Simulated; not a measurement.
**Geometry relaxation, with input and output: GaAs (part 1 of 2)**

System: GaAs (4 atoms in the cell).
Method: DFT r2SCAN, scalar-relativistic, plane waves, PAW, no spin polarisation.

The structure derives from an entry of the Crystallography Open Database. It belongs to a series of runs on one base structure; here: all atoms moved at random, sigma 0.05 A a component, cell strained at random, sigma 0.06; relaxed back.

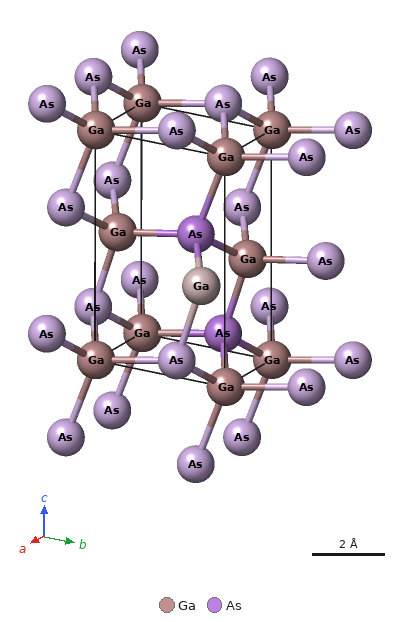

*The starting structure (ball-and-stick view of the cell of the calculation, set on other vectors, seen slightly off an axis; neighbours outside the cell are drawn fainter). An atom can appear more than once, as a periodic image.*

Near neighbours in the periodic cell (some may lie outside the picture): Ga has 4 As at 2.21 to 2.49 Å; As has 4 Ga at 2.21 to 2.49 Å.

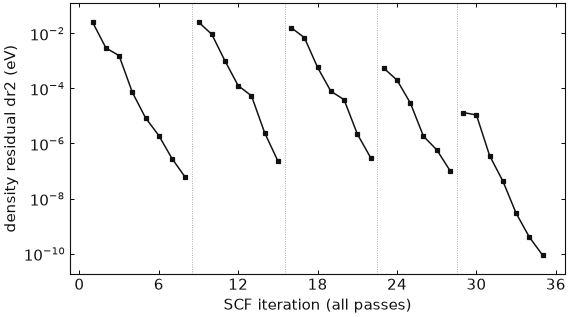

*Convergence of the self-consistent field: density residual dr2 against the SCF iteration. The dotted lines part the SCF passes of the relaxation: geometry steps, rejected trials and re-solves on a re-selected basis.*

The 5 passes take 6 to 8 iterations each, 35 in all.

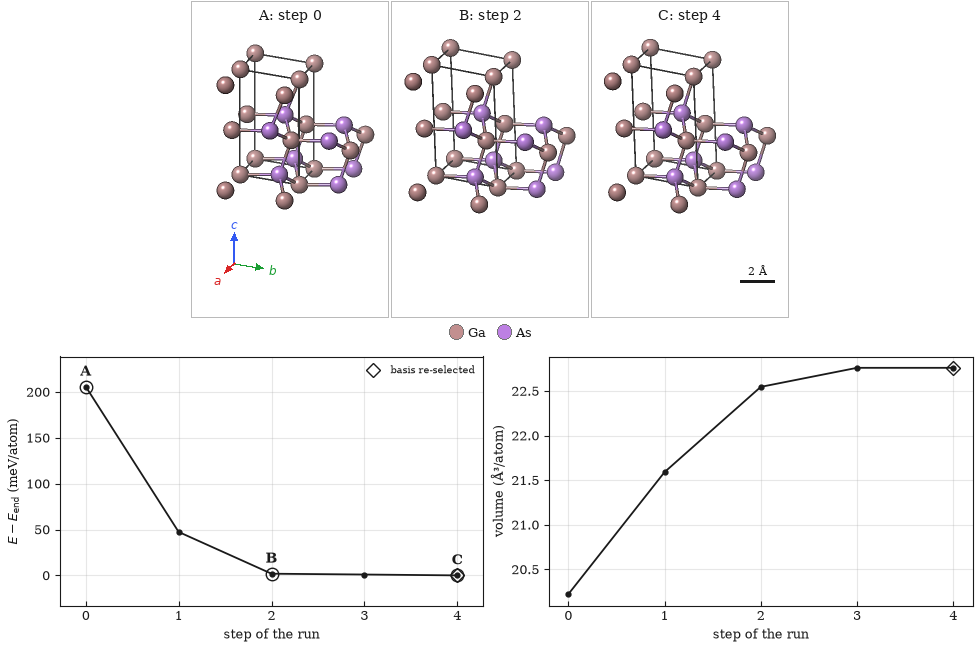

*Frames of the relaxation (ball-and-stick view of the reduced cell, repeated 2 × 2 × 1, seen slightly off an axis) above the curves, on which the letters mark them (the first geometry is step 0 here and step 1 in the log).*

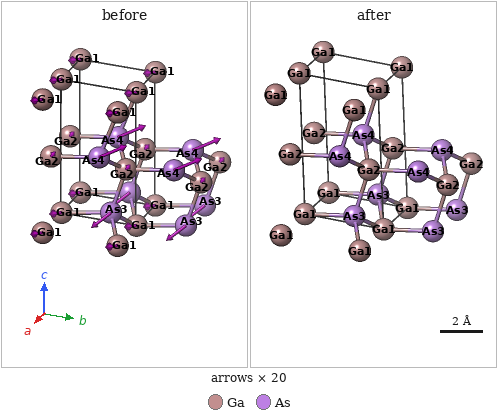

*Before (left) and after (right) the relaxation, at one scale (ball-and-stick view of the reduced cell, repeated 2 × 2 × 1, seen slightly off an axis). The pink arrows give the displacements (without the part carried along by the change of the cell), magnified 20 times.*

After 3 geometry steps the energy has fallen by 205 meV per atom. The largest force component goes from 1.7 to 0.0028 eV/Å. Pressure: 12.78 GPa at the start and −0.04 GPa at the end. The largest move relative to the cell is that of As4, 0.079 Å. By element the largest moves are As 0.079 Å, Ga 0.045 Å. The drawn cell changes as follows: a 3.736 → 4.009 Å (+7.3 %), b 3.747 → 4.009 Å (+7.0 %), c 6.589 → 6.936 Å (+5.3 %), α 103.0° → 106.8°, β 90.1° → 90.0°, γ 115.1° → 120.0°; the volume changes by +12.6 %. Distances before and after: Ga1–As3 2.209 → 2.454 Å, Ga2–As4 2.238 → 2.454 Å, Ga2–As3 2.340 → 2.453 Å. Among the angles that change: As3–Ga1–As4 117.1° → 109.5°, Ga1–As4–Ga2 116.1° → 109.5°, Ga1–As4–Ga2 103.0° → 109.4°. The space group (tolerance 0.01 Å) goes from P1 (No. 1) to F-43m (No. 216). A last SCF at the same geometry on a re-selected plane-wave basis shifts the energy by −1.0 meV per atom. (Atoms are counted from 1 in the order of the input.)

The input and output of the run follow.

**Input file**
```yaml
crystal:
  lattice:
    - [0.1148615103, -2.7265275726, -2.9439483333]
    - [-2.5480090809, -0.0991308416, -2.7299559814]
    - [2.9616852575, 2.4982266933, -5.7744572978]
  atoms:
    - { symbol: Ga, position: [-0.008648384, 0.0009306518, -0.0035834424] }
    - { symbol: Ga, position: [0.5016601577, 0.4980541029, 0.5024116818] }
    - { symbol: As, position: [0.3678725312, 0.3869515189, 0.8677556756] }
    - { symbol: As, position: [0.8891156951, 0.8640637263, 0.3834160851] }
basis:
  ecutwfc: 500
kpoints:
  mp_grid: { grid: [6, 6, 8] }
hamiltonian:
  xc: r2scan
scf:
  occupations: { method: gaussian, width: 0.05 }
output:
  forces: true
  stress: true
  eigenvalues: true
relax:
  adjacent_minimum: "off"
  f_tol: 0.01
  max_steps: 80
  cell: { stress_tol: 0.1 }
```

Launched with:
```bash
dft run input.yaml --threads 2 --pin off --max-ram 5120MiB --backend cpu --events-out ev --progress --plain --runs-dir out
```

**The program's output**
```
Engine: dft, aarch64-unknown-linux-gnu
Pseudopotentials: kind: paw
Pseudopotential: Ga, paw, valence charge 13, recommended cutoff 500 eV (meta_gga), Ga.paw
Pseudopotential: As, paw, valence charge 15, recommended cutoff 500 eV (meta_gga), As.paw
Functional definition: r2SCAN
  parameter k0 = 0.174
  parameter k1 = 0.065
  parameter a1 = 4.9479
  exchange = r2scan_x(k0 = k0, k1 = k1, a1 = a1)
  correlation = r2scan_c
Crystal: 4 atoms, lattice volume = 80.886 Å³
Basis set: ecut = 500 eV, 2047 PW (Γ), exchange–correlation on 120×120×216 points (64 copies of the dense FFT grid, shifted against one another)
Bands: 34, of which v1, the nominal top of the filled ones, is band 28 counted from 1 (27 counted from 0)
Symmetry: 1 space group operations
Space group: P1 (ITA 1), of the structure as read, at distance tolerance 4.3e-5 Å
k-points: 148 of 288 (time reversal used)
Non-local potential: Ga, projectors of the file, l = 0: 2, l = 1: 2, l = 2: 3, l = 3: 1
Non-local potential: As, projectors of the file, l = 0: 2, l = 1: 2, l = 2: 3, l = 3: 1
PAW form: soft (Blöchl's): semilocal exchange-correlation on the pseudo side does not see the compensation charge
PAW frozen core: Ga, regenerated for the run's functional (the file was generated under x = pbe(κ = 0.804, μ = 0.2195149727645171), c = pbe(β = 0.06672455060314922))
PAW frozen core: As, regenerated for the run's functional (the file was generated under x = pbe(κ = 0.804, μ = 0.2195149727645171), c = pbe(β = 0.06672455060314922))
PAW one-centre angular grid: Ga, 590 points (default); XC on 160 Gauss nodes
PAW one-centre angular grid: As, 590 points (default); XC on 160 Gauss nodes
Initial density: superposition of atomic densities (neutral atoms: chi_scale 0, normalization atom), corrected by the library's trained network
Initial wavefunctions: pseudopotential atomic-orbital guess
Functional: x = r2scan, c = r2scan; τ floored in thin density (d = 2e-4 eV/Å³)
SCF iter   1: F=—  HF=-17310.640921 eV  |F-HF|=—  |Δ(HF+E_count)|=         —  Δρ=8.54e-3  dr2=2.51e-2  dr2_τ=1.49e-2  ethr=1.77e-3  ⟨swp⟩=6.1  Hψ=19928  notcnv=0  defer=2
preconditioner: auto → Resta (q_TF=auto, 2.566 Å⁻¹)  ε∞=3.4  [insulator: Δε(μ)=0.466 eV  Ē_g=15.990 eV  σ=0.050 eV  W_gap=1.00  n_scr=26 (ndim 8)  ℏωp=24.8 eV  f_vac=0.051  D(μ)=0.00/eV (n_scr^D=0)  ε∞_Penn≈3.4]
SCF iter   2: F=—  HF=-17310.673271 eV  |F-HF|=—  |Δ(HF+E_count)|=   3.24e-2  Δρ=2.17e-3  dr2=2.97e-3  dr2_τ=9.27e-5  ethr=4.49e-5  ⟨swp⟩=2.0  Hψ=11033  notcnv=0  defer=219
SCF iter   3: F=—  HF=-17310.672791 eV  |F-HF|=—  |Δ(HF+E_count)|=   4.80e-4  Δρ=1.91e-3  dr2=1.54e-3  dr2_τ=7.74e-6  ethr=5.30e-6  ⟨swp⟩=2.0  Hψ=7144  notcnv=0  defer=219
SCF iter   4: F=—  HF=-17310.672990 eV  |F-HF|=—  |Δ(HF+E_count)|=   1.99e-4  Δρ=3.05e-4  dr2=7.21e-5  dr2_τ=1.57e-6  ethr=2.75e-6  ⟨swp⟩=3.0  Hψ=8923  notcnv=0  defer=219
SCF iter   5: F=—  HF=-17310.672952 eV  |F-HF|=—  |Δ(HF+E_count)|=   3.76e-5  Δρ=1.23e-4  dr2=8.48e-6  dr2_τ=2.34e-7  ethr=1.29e-7  ⟨swp⟩=2.0  Hψ=8957  notcnv=0  defer=219
SCF iter   6: F=—  HF=-17310.672958 eV  |F-HF|=—  |Δ(HF+E_count)|=   6.39e-6  Δρ=4.13e-5  dr2=1.94e-6  dr2_τ=2.24e-8  ethr=1.51e-8  ⟨swp⟩=2.0  Hψ=7477  notcnv=0  defer=219
SCF iter   7: F=—  HF=-17310.672959 eV  |F-HF|=—  |Δ(HF+E_count)|=   7.71e-7  Δρ=1.56e-5  dr2=2.82e-7  dr2_τ=1.84e-9  ethr=3.46e-9  ⟨swp⟩=2.0  Hψ=7477  notcnv=0  defer=219
SCF iter   8: F=-17310.672959 eV  HF=-17310.672959 eV  |F-HF|=7.26e-8  |Δ(HF+E_count)|=   4.34e-8  Δρ=7.81e-6  dr2=5.89e-8  dr2_τ=4.01e-10  ethr=1.79e-10  ⟨swp⟩=9.1  Hψ=21276  notcnv=0
SCF 1 converged in 8 iterations: F = -17310.672959 eV  dr2 = 5.89e-8
  greatest PAW one-centre occupation: 0.999 electrons in one spin orbital (limit 2), on the As atom at site 2 (counted from 0), in its partial waves of l = 2
relax step   1: F+E_penalty+E_count = -17310.67295906 eV  Δ(F+E_penalty+E_count) = +0.000e0 eV  max|allowed force component| = 1.671e0 eV/Å  Δτ_max = 0.0000 Å  P = +12.784 GPa  Ω = 80.886 Å³  (8 SCF iters, dr2 threshold 1.00e-7 eV, accepted)
Crystal: 4 atoms, lattice volume = 86.361 Å³
Basis set: ecut = 500 eV, 2195 PW (Γ), exchange–correlation on 120×120×216 points (64 copies of the dense FFT grid, shifted against one another)
Initial density: handed on by an earlier stage of this run
Initial wavefunctions: those handed on with the density
iter 1 solved again at ethr=4.56e-5 eV; its pass at ethr=3.10e-3 eV (dr2=2.55e-2 eV) is discarded
SCF iter   1: F=—  HF=-17311.195824 eV  |F-HF|=—  |Δ(HF+E_count)|=         —  Δρ=5.20e-3  dr2=2.56e-2  dr2_τ=3.71e-2  ethr=4.56e-5  ⟨swp⟩=2.0  Hψ=32499  notcnv=0
preconditioner: auto → Resta (q_TF=auto, 2.538 Å⁻¹)  ε∞=3.4  [insulator: Δε(μ)=0.940 eV  Ē_g=15.551 eV  σ=0.050 eV  W_gap=1.00  n_scr=28 (ndim 8)  ℏωp=24.0 eV  f_vac=0.087  D(μ)=0.00/eV (n_scr^D=0)  ε∞_Penn≈3.4]
SCF iter   2: F=—  HF=-17311.307371 eV  |F-HF|=—  |Δ(HF+E_count)|=   1.12e-1  Δρ=3.12e-3  dr2=9.26e-3  dr2_τ=6.43e-5  ethr=4.56e-5  ⟨swp⟩=3.8  Hψ=9413  notcnv=0
SCF iter   3: F=—  HF=-17311.306450 eV  |F-HF|=—  |Δ(HF+E_count)|=   9.21e-4  Δρ=9.57e-4  dr2=9.96e-4  dr2_τ=2.51e-5  ethr=1.65e-5  ⟨swp⟩=2.1  Hψ=7229  notcnv=0
SCF iter   4: F=—  HF=-17311.306562 eV  |F-HF|=—  |Δ(HF+E_count)|=   1.13e-4  Δρ=4.98e-4  dr2=1.25e-4  dr2_τ=2.27e-6  ethr=1.78e-6  ⟨swp⟩=2.0  Hψ=9184  notcnv=0
SCF iter   5: F=—  HF=-17311.306500 eV  |F-HF|=—  |Δ(HF+E_count)|=   6.21e-5  Δρ=2.28e-4  dr2=5.39e-5  dr2_τ=4.31e-7  ethr=2.23e-7  ⟨swp⟩=2.0  Hψ=9170  notcnv=0
SCF iter   6: F=—  HF=-17311.306506 eV  |F-HF|=—  |Δ(HF+E_count)|=   5.27e-6  Δρ=4.92e-5  dr2=2.43e-6  dr2_τ=3.79e-8  ethr=9.62e-8  ⟨swp⟩=2.4  Hψ=7767  notcnv=0
SCF iter   7: F=-17311.306505 eV  HF=-17311.306505 eV  |F-HF|=3.62e-8  |Δ(HF+E_count)|=   1.65e-7  Δρ=1.79e-5  dr2=2.29e-7  dr2_τ=6.08e-9  ethr=7.14e-10  ⟨swp⟩=7.2  Hψ=27282  notcnv=0
SCF 2 converged in 7 iterations: F = -17311.306505 eV  dr2 = 2.29e-7
  greatest PAW one-centre occupation: 0.999 electrons in one spin orbital (limit 2), on the As atom at site 3 (counted from 0), in its partial waves of l = 2
relax step   2: F+E_penalty+E_count = -17311.30650545 eV  Δ(F+E_penalty+E_count) = -6.335e-1 eV  max|allowed force component| = 5.371e-1 eV/Å  Δτ_max = 0.0482 Å  P = +4.577 GPa  Ω = 86.361 Å³  energy of the carried Pulay correction = -1.462e-3 eV  (7 SCF iters, dr2 threshold 4.00e-7 eV, accepted)
Crystal: 4 atoms, lattice volume = 90.185 Å³
Basis set: ecut = 500 eV, 2297 PW (Γ), exchange–correlation on 120×120×216 points (64 copies of the dense FFT grid, shifted against one another)
iter 1 solved again at ethr=2.86e-5 eV; its pass at ethr=3.10e-3 eV (dr2=1.60e-2 eV) is discarded
SCF iter   1: F=—  HF=-17311.412249 eV  |F-HF|=—  |Δ(HF+E_count)|=         —  Δρ=4.55e-3  dr2=1.60e-2  dr2_τ=2.37e-2  ethr=2.86e-5  ⟨swp⟩=2.0  Hψ=35783  notcnv=0
preconditioner: auto → Resta (q_TF=auto, 2.520 Å⁻¹)  ε∞=3.3  [insulator: Δε(μ)=1.059 eV  Ē_g=15.375 eV  σ=0.050 eV  W_gap=1.00  n_scr=28 (ndim 8)  ℏωp=23.5 eV  f_vac=0.094  D(μ)=0.00/eV (n_scr^D=0)  ε∞_Penn≈3.3]
SCF iter   2: F=—  HF=-17311.488561 eV  |F-HF|=—  |Δ(HF+E_count)|=   7.63e-2  Δρ=2.90e-3  dr2=6.99e-3  dr2_τ=3.76e-5  ethr=2.86e-5  ⟨swp⟩=3.6  Hψ=9496  notcnv=0  defer=4
SCF iter   3: F=—  HF=-17311.488624 eV  |F-HF|=—  |Δ(HF+E_count)|=   6.33e-5  Δρ=7.41e-4  dr2=5.75e-4  dr2_τ=1.96e-5  ethr=1.25e-5  ⟨swp⟩=2.1  Hψ=7195  notcnv=0  defer=3
SCF iter   4: F=—  HF=-17311.488706 eV  |F-HF|=—  |Δ(HF+E_count)|=   8.17e-5  Δρ=3.88e-4  dr2=7.86e-5  dr2_τ=1.26e-6  ethr=1.03e-6  ⟨swp⟩=2.1  Hψ=9617  notcnv=0  defer=3
SCF iter   5: F=—  HF=-17311.488675 eV  |F-HF|=—  |Δ(HF+E_count)|=   3.05e-5  Δρ=1.90e-4  dr2=3.89e-5  dr2_τ=3.08e-7  ethr=1.40e-7  ⟨swp⟩=2.3  Hψ=9387  notcnv=0  defer=3
SCF iter   6: F=—  HF=-17311.488679 eV  |F-HF|=—  |Δ(HF+E_count)|=   4.18e-6  Δρ=4.83e-5  dr2=2.20e-6  dr2_τ=3.09e-8  ethr=6.95e-8  ⟨swp⟩=2.0  Hψ=7204  notcnv=0  defer=3
SCF iter   7: F=-17311.488680 eV  HF=-17311.488680 eV  |F-HF|=7.03e-8  |Δ(HF+E_count)|=   2.91e-7  Δρ=1.83e-5  dr2=3.08e-7  dr2_τ=4.77e-9  ethr=7.14e-10  ⟨swp⟩=8.7  Hψ=31935  notcnv=0
SCF 3 converged in 7 iterations: F = -17311.488680 eV  dr2 = 3.08e-7
relax step   3: F+E_penalty+E_count = -17311.48867962 eV  Δ(F+E_penalty+E_count) = -1.822e-1 eV  max|allowed force component| = 1.051e-1 eV/Å  Δτ_max = 0.0373 Å  P = +0.650 GPa  Ω = 90.185 Å³  energy of the carried Pulay correction = -2.428e-3 eV  (7 SCF iters, dr2 threshold 4.00e-7 eV, accepted)
```

The r2SCAN cell relaxation behind this (4 atoms in its input) took 4.1 min (wall time) on 2 threads of Arm Neoverse V2, with a peak memory of 0.83 GiB. The host was shared, and the program was a development build.
